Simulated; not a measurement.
# The band structure of LaAl₂Ge₂, by element

LaAl₂Ge₂, trigonal, space group P3̄m1 (No. 164), a = 4.297 Å and c = 7.013 Å. An LDA+U calculation by the program (a plane-wave cutoff of 420 eV and 12 × 12 × 6 k-points). The size of the dots shows how much of each state lies on each element, as shares of the weight projected on atoms.

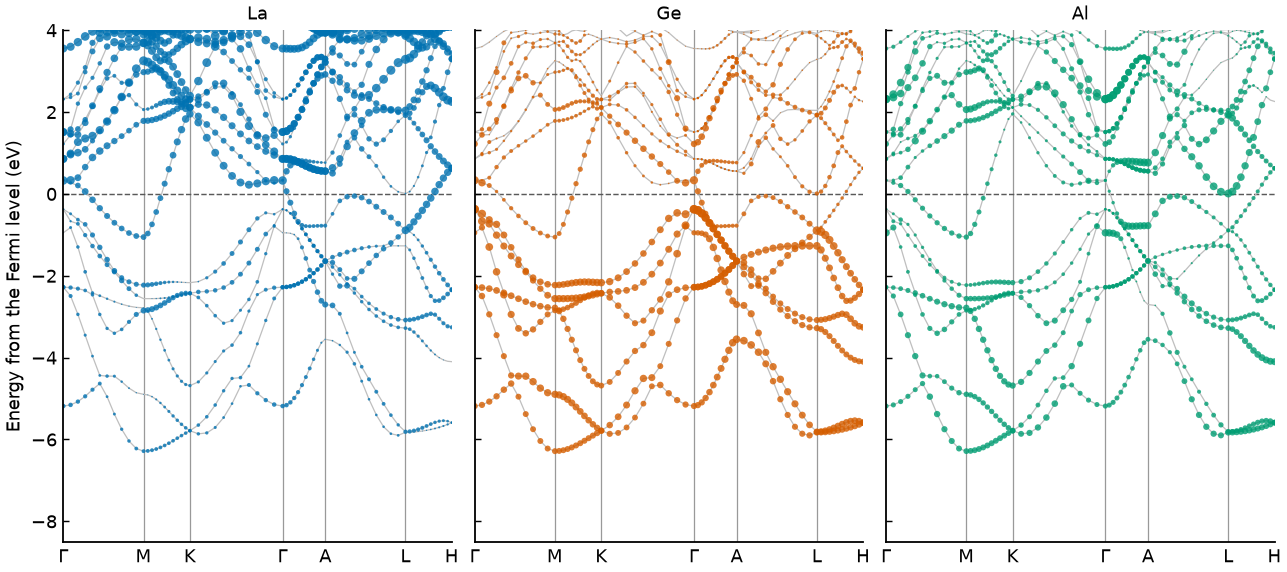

Within 0.3 eV of the Fermi level the states on these lines have 40 % of their weight on La, 35 % on Al and 25 % on Ge. The run leaves out spin–orbit coupling, which splits some of these bands by up to a few tenths of an eV.

Measured cost: 36 s on 2 threads of Arm Neoverse V2, shared host (SCF, bands and DOS, LDA+U, LaAl2Ge2, 5 atoms, k-mesh 12×12×6, cutoff 420 eV, dense mesh 18×18×8).
